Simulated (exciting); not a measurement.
# Core excitons at the Cl L₂,₃ edge of TlCl, part 3 of 3

How far do the exchange and direct terms reshape the Cl L₂,₃ edge of TlCl?

exciting sodium; X-ray absorption, core-level Bethe-Salpeter equation, exchange and statically screened direct term, Tamm-Dancoff, all-electron LAPW+lo PBE.

So far. Step 5 (Independent particles): Maxima (height): 9.6 eV (0.44) and 14.1 eV (0.86); the curve is highest at the end of the window. Against the singlet run the r.m.s. difference is 45 %. Moving the earlier curve by +3.4 eV leaves 26 %. The highest maximum lies at 14.1 eV (0.86), against 8.3 eV (1.00). Step 6 (Exchange alone): Maxima (height): 9.7 eV (0.41) and 14.1 eV (0.84); the curve is highest at the end of the window. The spectrum differs from the independent-particle run by 4 % r.m.s.

The database entry behind the starting cell differs from later determinations by our own check (0.1 to 0.3 % short, probably kX units), so it need not match the best structure at ambient conditions.

**8. Local-field cutoff**

Changed against the first singlet run: cutoff of the screened term (bohr⁻¹) from 3 to 4.

File input.xml:

```
<input>
  <title>TlCl</title>
  <structure speciespath="." autormt="false" epslat="1.0e-5">
    <crystal>
      <basevect>7.2452099605 0.0000000000 0.0000000000</basevect>
      <basevect>0.0000000000 7.2452099605 0.0000000000</basevect>
      <basevect>0.0000000000 0.0000000000 7.2452099605</basevect>
    </crystal>
    <species speciesfile="Tl.xml" rmt="2.300">
      <atom coord="0.0000000000 0.0000000000 0.0000000000"/>
    </species>
    <species speciesfile="Cl.xml" rmt="2.300">
      <atom coord="0.5000000000 0.5000000000 0.5000000000"/>
    </species>
  </structure>
  <groundstate do="skip" xctype="GGA_PBE" ngridk="4 4 4" rgkmax="7" gmaxvr="14" nempty="8" swidth="0.001" maxscl="100" epsengy="1e-5"/>
  <xs xstype="BSE" ngridk="3 3 3" ngridq="3 3 3" vkloff="0.097 0.273 0.493" rgkmax="7" nempty="25" gqmax="4" lmaxapwwf="5" lmaxemat="3" broad="0.01654" tevout="true">
    <energywindow intv="6.359 8.038" points="456"/>
    <screening screentype="full" nempty="45"/>
    <BSE xas="true" xasspecies="2" xasatom="1" xasedge="L23" bsetype="singlet" nstlxas="1 21"/>
    <qpointset>
      <qpoint>0 0 0</qpoint>
    </qpointset>
    <plan>
      <doonly task="xsgeneigvec"/>
      <doonly task="screen"/>
      <doonly task="scrcoulint"/>
    </plan>
  </xs>
</input>
```

File input.xml for the exchange start (cutoff and plan only):

```
  gqmax="2.5"
  <plan>
    <doonly task="exccoulint"/>
  </plan>
```

File input.xml for the last start (plan only):

```
  <plan>
    <doonly task="bse"/>
  </plan>
```

The run is started by

```console
> OMP_NUM_THREADS=1 mpirun -n 2 exciting
> OMP_NUM_THREADS=1 mpirun -n 2 exciting
> OMP_NUM_THREADS=2 exciting
```

Numbers of over 12 decimals in the logs are rounded to 6 here.

Log:

```text
| EXCITING SODIUM started for task xsgeneigvec ( 301)                          =
One-shot GS runs for BSE calculations
One-shot GS runs for k+qmt/2 grids
Info(xsgeneigvec): Generating eigenvectors for Q-point      1
Info(xsgeneigvec): Generation of eigenvectors finished
| EXCITING SODIUM started for task screen ( 430)                               =
Info(screenlauncher): Calculating screening for unshifted q-grid.
Info(screenlauncher): Number of q points:       4
Info(screenlauncher): lowest (partially)  unoccupied state:     14
[...]
Info(setup_bse_block): Setting up RR part of hamiltonian
Info(setup_bse_block): Singlet spin state
Info(bse): Diagonalizing RR Hamiltonian (TDA)
Info(bse): Invoking Lapack routine ZHEEVR
      3402 eigen solutions found in the interval:
         i1=       1 i2=    3402
Info(bse): Writing excition energies and oscillator strengths to text file.
Info(makespectrum_dist): Making spectrum using formula for coupling with time reversed AR basis.
Info(makespectrum_dist): Using formalism for vanishing momentum transfer.
Info(writederived): Writing quantities derived from the macroscopic dielectric function.
Info(bselauncher): Spectrum finished for iqmt=  1
Info(bselauncher): All done for BSE type singlet
```

Elapsed: 10 min, on 2 MPI ranks of Arm Neoverse V2, shared host.

The spectrum differs from the singlet run by 2 % r.m.s. 

| E (eV) | first run | this run |
| --- | --- | --- |
| -1.0 | 0.03 | 0.03 |
| 0.0 | 0.07 | 0.07 |
| 1.0 | 0.10 | 0.10 |
| 2.0 | 0.10 | 0.11 |
| 3.0 | 0.12 | 0.12 |
| 4.0 | 0.14 | 0.14 |
| 5.0 | 0.19 | 0.20 |
| 6.0 | 0.40 | 0.41 |
| 7.0 | 0.39 | 0.40 |
| 8.0 | 0.89 | 0.92 |
| 9.0 | 0.65 | 0.66 |
| 10.0 | 0.83 | 0.83 |
| 11.0 | 0.79 | 0.80 |
| 12.0 | 0.90 | 0.90 |
| 13.0 | 0.80 | 0.79 |
| 14.0 | 0.69 | 0.68 |
| 15.0 | 0.56 | 0.55 |
| 16.0 | 0.47 | 0.46 |
| 17.0 | 0.50 | 0.49 |
| 18.0 | 0.59 | 0.58 |
| 19.0 | 0.60 | 0.60 |
| 20.0 | 0.54 | 0.53 |

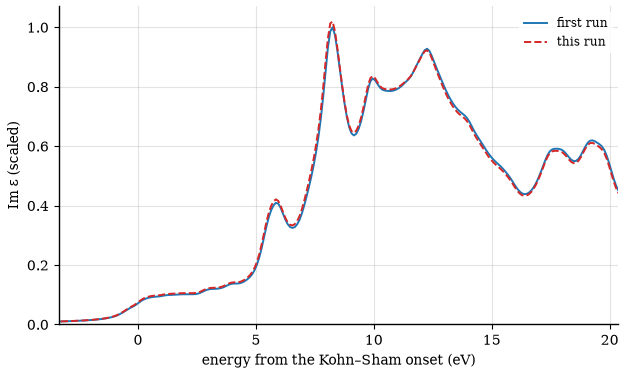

This run beside the first singlet run.

**9. Coarser mesh**

Changed against the first singlet run: k mesh from 3×3×3 to 2×2×2.

Changes to input.xml since step 8:

```diff
@@ -16,3 +16,3 @@
   <groundstate do="skip" xctype="GGA_PBE" ngridk="4 4 4" rgkmax="7" gmaxvr="14" nempty="8" swidth="0.001" maxscl="100" epsengy="1e-5"/>
-  <xs xstype="BSE" ngridk="3 3 3" ngridq="3 3 3" vkloff="0.097 0.273 0.493" rgkmax="7" nempty="25" gqmax="4" lmaxapwwf="5" lmaxemat="3" broad="0.01654" tevout="true">
+  <xs xstype="BSE" ngridk="2 2 2" ngridq="2 2 2" vkloff="0.097 0.273 0.493" rgkmax="7" nempty="25" gqmax="3" lmaxapwwf="5" lmaxemat="3" broad="0.01654" tevout="true">
     <energywindow intv="6.359 8.038" points="456"/>
@@ -25,2 +25,5 @@
       <doonly task="xsgeneigvec"/>
+      <doonly task="writepmatxs"/>
+      <doonly task="scrgeneigvec"/>
+      <doonly task="scrwritepmat"/>
       <doonly task="screen"/>
```

File input.xml for the exchange start (cutoff and plan only):

```
  gqmax="2.5"
  <plan>
    <doonly task="exccoulint"/>
  </plan>
```

File input.xml for the last start (plan only):

```
  <plan>
    <doonly task="bse"/>
  </plan>
```

Log:

```text
| EXCITING SODIUM started for task xsgeneigvec ( 301)                          =
One-shot GS runs for BSE calculations
One-shot GS runs for k+qmt/2 grids
Info(xsgeneigvec): Generating eigenvectors for Q-point      1
Info(xsgeneigvec): Generation of eigenvectors finished
| EXCITING SODIUM started for task writepmatxs ( 320)                          =
Info(writepmatxs): Momentum matrix elements finished
| EXCITING SODIUM started for task scrgeneigvec ( 401)                         =
One-shot GS runs for BSE calculations
One-shot GS runs for k+qmt/2 grids
[...]
Info(setup_bse_block): Setting up RR part of hamiltonian
Info(setup_bse_block): Singlet spin state
Info(bse): Diagonalizing RR Hamiltonian (TDA)
Info(bse): Invoking Lapack routine ZHEEVR
      1008 eigen solutions found in the interval:
         i1=       1 i2=    1008
Info(bse): Writing excition energies and oscillator strengths to text file.
Info(makespectrum_dist): Making spectrum using formula for coupling with time reversed AR basis.
Info(makespectrum_dist): Using formalism for vanishing momentum transfer.
Info(writederived): Writing quantities derived from the macroscopic dielectric function.
Info(bselauncher): Spectrum finished for iqmt=  1
Info(bselauncher): All done for BSE type singlet
```

Wall time 2.6 min (2 MPI ranks).

Wall time by task: xsgeneigvec 4.8 s, writepmatxs 2.5 s, scrgeneigvec 2 s, scrwritepmat 1.9 s, screen 7.2 s, scrcoulint 8.8 s, exccoulint 2 min, bse 2.1 s.

These settings are cheaper. The spectrum differs from the singlet run by 12 % r.m.s. The first bright state moves from -0.39 to 0.29 eV. The lowest bare transition of this run lies at 1.53 eV, against 0.29. A coarse mesh samples few band energies, and it inflates the long-range part of the attraction.

```
E (eV)  first run  this run
  -1.0       0.03      0.02
   0.0       0.07      0.08
   1.0       0.10      0.09
   2.0       0.10      0.12
   3.0       0.12      0.10
   4.0       0.14      0.13
   5.0       0.19      0.18
   6.0       0.40      0.37
   7.0       0.39      0.46
   8.0       0.89      0.96
   9.0       0.65      0.58
  10.0       0.83      0.81
  11.0       0.79      0.85
  12.0       0.90      0.81
  13.0       0.80      0.79
  14.0       0.69      0.67
  15.0       0.56      0.54
  16.0       0.47      0.47
  17.0       0.50      0.71
  18.0       0.59      0.59
  19.0       0.60      0.68
  20.0       0.54      0.37
```

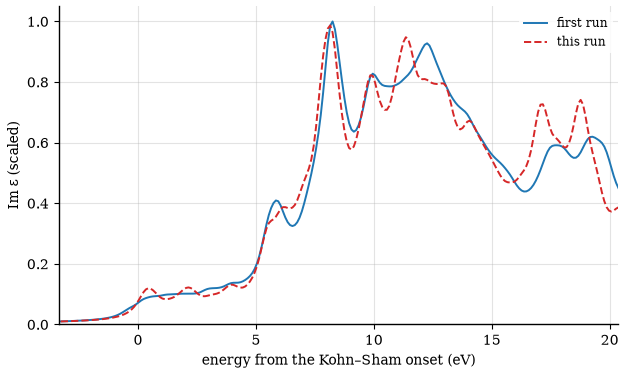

This run beside the first singlet run.

**10. The levels of theory side by side**

```csv
level,curve passes 0.15 (eV),highest maximum (eV),its height
IP,6.8,14.1,0.86
RPA,6.9,14.1,0.84
singlet,4.6,8.3,1.00
```

```csv
E (eV),IP,RPA,singlet
-1.0,0.01,0.01,0.03
0.0,0.02,0.02,0.07
1.0,0.04,0.04,0.10
2.0,0.06,0.06,0.10
3.0,0.06,0.05,0.12
4.0,0.07,0.06,0.14
5.0,0.07,0.06,0.19
6.0,0.08,0.07,0.40
7.0,0.18,0.16,0.39
8.0,0.20,0.19,0.89
9.0,0.34,0.31,0.65
10.0,0.42,0.40,0.83
11.0,0.48,0.45,0.79
12.0,0.60,0.56,0.90
13.0,0.75,0.70,0.80
14.0,0.86,0.83,0.69
15.0,0.78,0.77,0.56
16.0,0.73,0.73,0.47
17.0,0.56,0.57,0.50
18.0,0.60,0.59,0.59
19.0,0.70,0.70,0.60
20.0,0.83,0.83,0.54
```

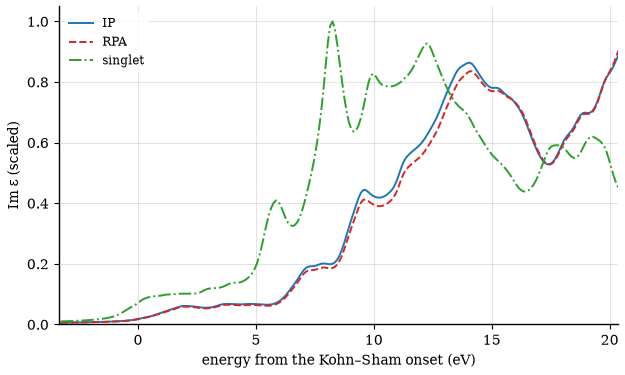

The spectrum at each level.

**11. Summary of results**

| Property | Result |
| --- | --- |
| absorber and edge | Cl L₂,₃, atom 2 |
| surroundings | 8 Tl at 3.32 Å (cubic, site symmetry m-3m) |
| first bright state | -0.39 eV from the Kohn–Sham onset, on this mesh |
| highest maximum | 8.3 eV |
| cost of the BSE run | 8.9 min on 2 MPI ranks of Arm Neoverse V2, shared host; the last task ran on as many threads |

In words: Is a core exciton bound? Undecided on this mesh: the first bright state (over 5 % of the brightest) lies at -0.39 eV from the Kohn–Sham onset and at -0.68 eV from the lowest bare transition of its own mesh. Changing the half width (eV) from 0.45 to 0.11 alters the spectrum by 27 % r.m.s. Changing the cutoff of the screened term (bohr⁻¹) from 3 to 4 alters the spectrum by 2 % r.m.s. Exchange alone changes the independent-particle spectrum by 4 % r.m.s. Binding energies aren't converged on 27 k points, and fine structure above the first lines is partly noise of the mesh. The kernel cutoff is low for a compact core orbital, so the effect of exchange is a lower bound. The zero comes from the unshifted 4×4×4 ground-state mesh; it is exact only where the band minimum lies on that mesh. The conduction states carry no spin here, so the exchange coupling to the spinor core hole is only partly held. The Kohn–Sham onset, 185 eV, is no photon energy: the scale needs a rigid shift. Bands and screening come from semilocal DFT, whose small gap overscreens. Vibrations and energy-dependent lifetimes are left out. The structure is a published determination, not relaxed.

[Banner, clock and machine lines of the logs are left out without a mark of their own.]

[Logs are printed without paths, hosts, clocks, repeated set-up lines and the standing remarks that a program may print on its own settings, such as how far it seeks lower states.]

[Hosts, paths, dates, database ids (printed as entryN), source tags and the programs' standing remarks are cut or masked in the printed files.]
